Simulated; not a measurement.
# AlN: gap against strain, [001]

AlN in the cubic space group Fm3̄m; a = 4.037 Å. The plane perpendicular to [001] was stretched or squeezed and the cell left free along [001], as in a thin film on a substrate; bands by the unnamed code with r²SCAN. The gap is that between the band edges, searched over the whole zone.

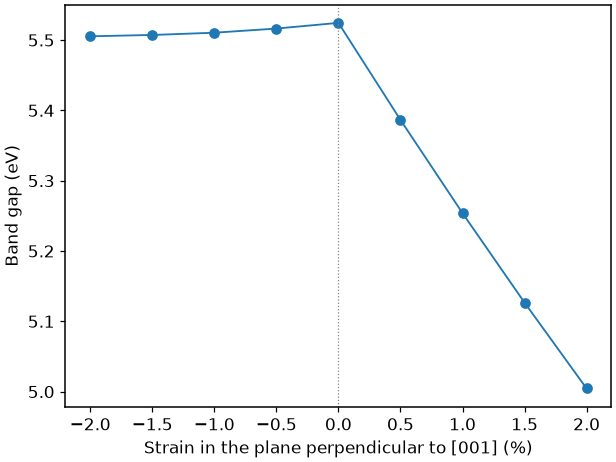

Strain of either sign narrows the gap from its 5.52 eV at rest: compression by 16 meV per percent, stretching by 276 meV per percent, taken from the steps next to rest. The kink at zero comes from the cubic symmetry: levels that coincide at rest part under strain, and one of them always moves into the gap. The gap itself is probably too small, as r²SCAN gaps mostly are. This is not the usual form of AlN, which has the space group P6₃mc.

Unless a measurement is named, the values are calculated.

Measured cost of this study's runs, whether or not they are used above (unnamed code, r2SCAN, AlN, 2 atoms, k-mesh 8×8×8, cutoff 600 eV), all on 4 threads of Arm Neoverse V1, shared host:

| run | dense mesh | runs | wall time |
| --- | --- | --- | --- |
| SCF | – | 22 | 0.57 to 0.8 s each |
| cell relaxation | – | 2 | 0.99 to 2.2 s each |
| SCF, dense-mesh levels and bands, from a saved state | 16×16×16 | 1 | 1.1 s |
| SCF and states at listed k-points, from a saved state | – | 9 | 0.84 to 1.2 s each |
| SCF, dense-mesh levels and bands, from a saved state | 12×12×12 | 8 | 1.3 s each |

Each time is that of one step. Some steps read the files of earlier runs, which need not all be listed here.
